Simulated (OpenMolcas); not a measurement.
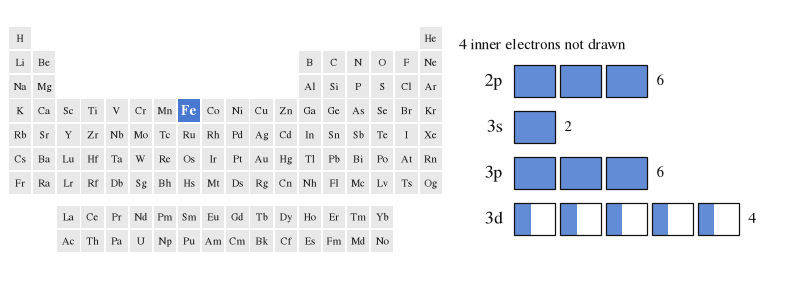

**Figure 1.** Left, the place of iron in the periodic table; right, the outer shells of the leading configuration of the lowest level: a box for each of the 2l + 1 orbitals, shaded by the share of the shell that is filled, with the electron count at the right.

## Multiconfigurational calculation: Fe⁴⁺ (part 1 of 2)

Fe⁴⁺, among 4 point charges of −2.5 e at 2.1 Å, square (D4h), whose field is part of the energies. Computed at this level: state-averaged CASSCF, active space 4 electrons in the shell 3d, basis ANO-RCC-VDZP, DKH2 scalar Hamiltonian, spin-orbit coupling by RASSI with atomic mean-field integrals (OpenMolcas).

## The input
```
&GATEWAY
Coord
1

Fe 0.0 0.0 0.0
Basis=ANO-RCC-VDZP
Group=XYZ
NoMove
AngMom=0.0 0.0 0.0
AMFI
XField
2 Angstrom 0
2.100000 0.000000 0.000000 -2.500000
0.000000 2.100000 0.000000 -2.500000
&SEWARD
&RASSCF
FileOrb=start.orb
Symmetry=1
Spin=5
nActEl=4 0 0
Inactive=3 6
Ras2=5 0
CIRoot=5 5 1
SDav=5
CIMx=300
Iter=120 100
PrWF=0.3
OrbListing=Nothing
MaxOrb=0
>>> COPY $Project.JobIph JOB001
&RASSCF
FileOrb=start.orb
Symmetry=1
Spin=3
nActEl=4 0 0
Inactive=3 6
Ras2=5 0
CIRoot=45 45 1
SDav=45
CIMx=300
Iter=120 100
PrWF=0.3
OrbListing=Nothing
MaxOrb=0
>>> COPY $Project.JobIph JOB002
&RASSCF
FileOrb=start.orb
Symmetry=1
Spin=1
nActEl=4 0 0
Inactive=3 6
Ras2=5 0
CIRoot=50 50 1
SDav=50
CIMx=300
Iter=120 100
PrWF=0.3
OrbListing=Nothing
MaxOrb=0
>>> COPY $Project.JobIph JOB003
&RASSI
NrOfJobIphs=3 5 45 50
1 2 3 4 5
1 2 3 4 5 6 7 8 9 10 11 12 13 14 15 16 17 18 19 20 21 22 23 24 25 26 27
28 29 30 31 32 33 34 35 36 37 38 39 40 41 42 43 44 45
1 2 3 4 5 6 7 8 9 10 11 12 13 14 15 16 17 18 19 20 21 22 23 24 25 26 27
28 29 30 31 32 33 34 35 36 37 38 39 40 41 42 43 44 45 46 47 48 49 50
IphNames
JOB001
JOB002
JOB003
EJob
SpinOrbit
DIPRint=1.0
SOCoupling=1000.0
Subsets=2
Property=9
'ANGMOM' 1 'ANGMOM' 2 'ANGMOM' 3 'MLTPL  1' 1 'MLTPL  1' 2 'MLTPL  1' 3
'AMFI' 1 'AMFI' 2 'AMFI' 3
SOProperty=3
'ANGMOM' 1 'ANGMOM' 2 'ANGMOM' 3
```

The file start.orb holds starting orbitals from an earlier step. A driver script formed the levels outside the program, from RASSI's spin-orbit matrix and the active-space energies, averaged over the components of each term or state.

Hardware: 1 thread of Arm Neoverse V1, 24 GiB of memory available, shared host.

Run as:
```bash
OMP_NUM_THREADS=1 MOLCAS_MEM=1689 MOLCAS_PROJECT=a pymolcas a.inp > a.log  # once for each step of the input, in one work folder
```

## The program's output (extracts)
```
--- SEWARD ---
Basis set label: FE.ANO-RCC...5S4P2D1F.

      Electronic valence basis set:
      ------------------
      Associated Effective Charge  26.000000 au
      Associated Actual Charge     26.000000 au
      Nuclear Model: Point charge

      Shell  nPrim  nBasis  Cartesian Spherical Contaminant
         s      21       5        X
         p      15       4        X
         d      10       2                 X
         f       6       1                 X
                  Relativistic Douglas-Kroll-Hess integrals:
                    - DKH order of Hamiltonian: 2
                    - DKH order of Properties : 0
                  Atomic mean-field integrals
--- RASSCF ---
Wave function specifications:
      -----------------------------

      Number of closed shell electrons          18
      Number of electrons in active shells       4
      Max number of holes in RAS1 space          0
      Max nr of electrons in RAS3 space          0
      Number of inactive orbitals                9
      Number of active orbitals                  5
      Number of secondary orbitals              20
      Spin quantum number                      2.0
      State symmetry                             1
Orbital specifications:
      -----------------------

      Symmetry species                           1   2
                                                ag  au
      Frozen orbitals                            0   0
      Inactive orbitals                          3   6
      Active orbitals                            5   0
      RAS1 orbitals                              0   0
      RAS2 orbitals                              5   0
      RAS3 orbitals                              0   0
      Secondary orbitals                         7  13
      Deleted orbitals                           0   0
      Number of basis functions                 15  19
      Number of CSFs                             5
      Number of root(s) required                 5
      Iter CI   SX   CI       RASSCF       Energy    max ROT     max BLB   max BLB  Level Ln srch  Step   QN
          iter iter root      energy       change     param      element    value   shift minimum  type update
 Nr of preliminary CI iterations:   1
      Total energies have been shifted. Add                -1000.00 au
        1   1    7    0  -276.98780875    0.00E+00  -2.43E-01*   4  10 2 -6.67E-01*  0.00   0.00    SX    NO
        2   1    7    0  -277.56413620   -5.76E-01* -3.18E-02    6  12 2  2.46E-01*  0.00   0.00    SX    NO
        3   1    6    0  -277.58007024   -1.59E-02* -2.46E-02    4  10 2 -3.90E-02*  0.00   0.00    SX    NO
        4   1    6    0  -277.58189643   -1.83E-03* -1.09E-02    6  12 2  2.43E-02*  0.00   0.00    SX    NO
        5   1    6    0  -277.58228284   -3.86E-04*  3.69E-03    4  10 2 -1.11E-02*  0.00   0.67    QN   YES
        6   1    5    0  -277.58240937   -1.27E-04* -5.02E-04    6  10 1 -3.00E-04*  0.00   1.02    QN   YES
        7   1    4    0  -277.58240951   -1.40E-07*  1.97E-04    6  10 1  1.95E-04*  0.00   0.66    QN   YES
        8   1    3    0  -277.58240956   -5.49E-08* -3.03E-06    6  12 2  7.32E-06   0.00   0.99    QN   YES
        9   1    2    0  -277.58240956   -3.91E-11  -1.75E-07    4  10 2 -3.32E-07   0.00   0.95    QN   YES
      Convergence after  9 iterations
       10   1    2    0  -277.58240956   -1.14E-12  -1.75E-07    6   9 1  6.35E-08   0.00   0.95    QN   YES
      Natural orbitals and occupation numbers for root  1
      sym 1:   0.000000   1.000000   1.000000   1.000000   1.000000
      Natural orbitals and occupation numbers for root  2
      sym 1:   0.000000   1.000000   1.000000   1.000000   1.000000
      Natural orbitals and occupation numbers for root  3
      sym 1:   1.000000   1.000000   1.000000   0.000000   1.000000
::    RASSCF root number  1 Total energy:  -1277.60959331
::    RASSCF root number  2 Total energy:  -1277.60053422
::    RASSCF root number  3 Total energy:  -1277.57016108
::    RASSCF root number  4 Total energy:  -1277.57016108
::    RASSCF root number  5 Total energy:  -1277.56159812
--- RASSCF ---
Wave function specifications:
      -----------------------------

      Number of closed shell electrons          18
      Number of electrons in active shells       4
      Max number of holes in RAS1 space          0
      Max nr of electrons in RAS3 space          0
      Number of inactive orbitals                9
      Number of active orbitals                  5
      Number of secondary orbitals              20
      Spin quantum number                      1.0
      State symmetry                             1
Orbital specifications:
      -----------------------

      Symmetry species                           1   2
                                                ag  au
      Frozen orbitals                            0   0
      Inactive orbitals                          3   6
      Active orbitals                            5   0
      RAS1 orbitals                              0   0
      RAS2 orbitals                              5   0
      RAS3 orbitals                              0   0
      Secondary orbitals                         7  13
      Deleted orbitals                           0   0
      Number of basis functions                 15  19
      Number of CSFs                            45
      Number of root(s) required                45
      Iter CI   SX   CI       RASSCF       Energy    max ROT     max BLB   max BLB  Level Ln srch  Step   QN
          iter iter root      energy       change     param      element    value   shift minimum  type update
 Nr of preliminary CI iterations:   1
      Total energies have been shifted. Add                -1000.00 au
        1   1    5    0  -277.39586263    0.00E+00  -1.54E-02    6  13 1 -1.71E-02*  0.00   0.00    SX    NO
        2   1    6    0  -277.39668402   -8.21E-04* -5.43E-03    5  11 2 -1.43E-02*  0.00   0.00    SX    NO
        3   1    6    0  -277.39679350   -1.09E-04* -2.80E-03    5  11 2  5.64E-03*  0.00   0.00    SX    NO
        4   1    5    0  -277.39681751   -2.40E-05* -1.35E-03    6  10 2 -2.77E-03*  0.00   0.00    SX    NO
        5   1    5    0  -277.39682308   -5.57E-06* -4.43E-04    6  10 2  1.32E-03*  0.00   0.67    QN   YES
        6   1    4    0  -277.39682479   -1.71E-06*  3.77E-05    6  10 1  2.34E-05   0.00   1.00    QN   YES
        7   1    4    0  -277.39682479   -6.54E-10   1.28E-05    6  10 1 -1.19E-05   0.00   0.66    QN   YES
      Convergence after  7 iterations
        8   1    4    0  -277.39682479   -2.31E-10   1.28E-05    4   9 2  1.59E-08   0.00   0.66    QN   YES
      Natural orbitals and occupation numbers for root  1
      sym 1:   1.026139   0.973831   0.973048   0.973831   0.053151
      Natural orbitals and occupation numbers for root  2
      sym 1:   0.976646   0.852745   1.103590   0.969971   0.097047
      Natural orbitals and occupation numbers for root  3
      sym 1:   0.976646   0.969971   1.103590   0.852745   0.097047
::    RASSCF root number  1 Total energy:  -1277.48098506
::    RASSCF root number  2 Total energy:  -1277.48035557
::    RASSCF root number  3 Total energy:  -1277.48035557
::    RASSCF root number  4 Total energy:  -1277.47823651
::    RASSCF root number  5 Total energy:  -1277.47285401
::    RASSCF root number  6 Total energy:  -1277.47285401
::    RASSCF root number  7 Total energy:  -1277.47206192
::    RASSCF root number  8 Total energy:  -1277.47158016
::    RASSCF root number  9 Total energy:  -1277.46931515
::    RASSCF root number 10 Total energy:  -1277.45799558
::    RASSCF root number 11 Total energy:  -1277.45764367
::    RASSCF root number 12 Total energy:  -1277.45764367
::    RASSCF root number 13 Total energy:  -1277.45136731
::    RASSCF root number 14 Total energy:  -1277.45136731
::    RASSCF root number 15 Total energy:  -1277.45084513
::    RASSCF root number 16 Total energy:  -1277.44926856
::    RASSCF root number 17 Total energy:  -1277.44899054
::    RASSCF root number 18 Total energy:  -1277.44899054
::    RASSCF root number 19 Total energy:  -1277.43754715
::    RASSCF root number 20 Total energy:  -1277.43685346
::    RASSCF root number 21 Total energy:  -1277.43585378
::    RASSCF root number 22 Total energy:  -1277.43585378
::    RASSCF root number 23 Total energy:  -1277.43218376
::    RASSCF root number 24 Total energy:  -1277.43218376
::    RASSCF root number 25 Total energy:  -1277.43060489
::    RASSCF root number 26 Total energy:  -1277.42602893
::    RASSCF root number 27 Total energy:  -1277.42168779
::    RASSCF root number 28 Total energy:  -1277.41962027
::    RASSCF root number 29 Total energy:  -1277.41687532
::    RASSCF root number 30 Total energy:  -1277.41687532
--- RASSCF ---
Wave function specifications:
      -----------------------------

      Number of closed shell electrons          18
      Number of electrons in active shells       4
      Max number of holes in RAS1 space          0
      Max nr of electrons in RAS3 space          0
      Number of inactive orbitals                9
      Number of active orbitals                  5
      Number of secondary orbitals              20
      Spin quantum number                      0.0
      State symmetry                             1
Orbital specifications:
      -----------------------

      Symmetry species                           1   2
                                                ag  au
      Frozen orbitals                            0   0
      Inactive orbitals                          3   6
      Active orbitals                            5   0
      RAS1 orbitals                              0   0
      RAS2 orbitals                              5   0
      RAS3 orbitals                              0   0
      Secondary orbitals                         7  13
      Deleted orbitals                           0   0
      Number of basis functions                 15  19
      Number of CSFs                            50
      Number of root(s) required                50
      Iter CI   SX   CI       RASSCF       Energy    max ROT     max BLB   max BLB  Level Ln srch  Step   QN
          iter iter root      energy       change     param      element    value   shift minimum  type update
 Nr of preliminary CI iterations:   1
      Total energies have been shifted. Add                -1000.00 au
        1   1    6    0  -277.30452091    0.00E+00   6.32E-03    7  14 1 -7.45E-03*  0.00   0.00    SX    NO
        2   1    6    0  -277.30473532   -2.14E-04* -2.05E-03    6  10 2 -7.33E-03*  0.00   0.00    SX    NO
        3   1    5    0  -277.30476292   -2.76E-05* -1.04E-03    6  10 2  2.82E-03*  0.00   0.00    SX    NO
        4   1    5    0  -277.30476888   -5.96E-06* -4.85E-04    6  10 2 -1.38E-03*  0.00   0.00    SX    NO
        5   1    5    0  -277.30477023   -1.35E-06* -1.55E-04    6  10 2  6.49E-04*  0.00   0.68    QN   YES
        6   1    4    0  -277.30477063   -3.96E-07*  6.75E-06    5  10 1  4.19E-06   0.00   1.00    QN   YES
        7   1    3    0  -277.30477063   -6.12E-11   2.16E-06    5  10 1 -1.94E-06   0.00   0.68    QN   YES
      Convergence after  7 iterations
        8   1    3    0  -277.30477063   -1.57E-11   2.16E-06    5   9 1 -3.21E-08   0.00   0.68    QN   YES
      Natural orbitals and occupation numbers for root  1
      sym 1:   0.632649   1.155285   0.835071   1.155285   0.221710
      Natural orbitals and occupation numbers for root  2
      sym 1:   0.627327   1.211385   0.958590   1.024334   0.178364
      Natural orbitals and occupation numbers for root  3
      sym 1:   1.211385   0.958590   0.627327   1.024334   0.178364
::    RASSCF root number  1 Total energy:  -1277.42472564
::    RASSCF root number  2 Total energy:  -1277.42360812
::    RASSCF root number  3 Total energy:  -1277.42360812
::    RASSCF root number  4 Total energy:  -1277.42201739
::    RASSCF root number  5 Total energy:  -1277.41345816
::    RASSCF root number  6 Total energy:  -1277.41046574
::    RASSCF root number  7 Total energy:  -1277.41046574
::    RASSCF root number  8 Total energy:  -1277.40658870
::    RASSCF root number  9 Total energy:  -1277.40634657
::    RASSCF root number 10 Total energy:  -1277.39843071
::    RASSCF root number 11 Total energy:  -1277.39768918
::    RASSCF root number 12 Total energy:  -1277.39768918
::    RASSCF root number 13 Total energy:  -1277.39746806
::    RASSCF root number 14 Total energy:  -1277.39232150
::    RASSCF root number 15 Total energy:  -1277.39142453
::    RASSCF root number 16 Total energy:  -1277.39023069
::    RASSCF root number 17 Total energy:  -1277.39023069
::    RASSCF root number 18 Total energy:  -1277.38962702
::    RASSCF root number 19 Total energy:  -1277.38680820
::    RASSCF root number 20 Total energy:  -1277.38680820
::    RASSCF root number 21 Total energy:  -1277.38032273
::    RASSCF root number 22 Total energy:  -1277.38012433
::    RASSCF root number 23 Total energy:  -1277.36709272
::    RASSCF root number 24 Total energy:  -1277.35087827
::    RASSCF root number 25 Total energy:  -1277.35087827
::    RASSCF root number 26 Total energy:  -1277.34908946
::    RASSCF root number 27 Total energy:  -1277.34884419
::    RASSCF root number 28 Total energy:  -1277.34085650
::    RASSCF root number 29 Total energy:  -1277.32795281
::    RASSCF root number 30 Total energy:  -1277.31748057
```

(Continued in part 2.) Outcome of the run: converged.

Timing: the OpenMolcas run behind this took 25 s of wall time on one thread of Arm Neoverse V1. The machine was shared, so the time is rough.
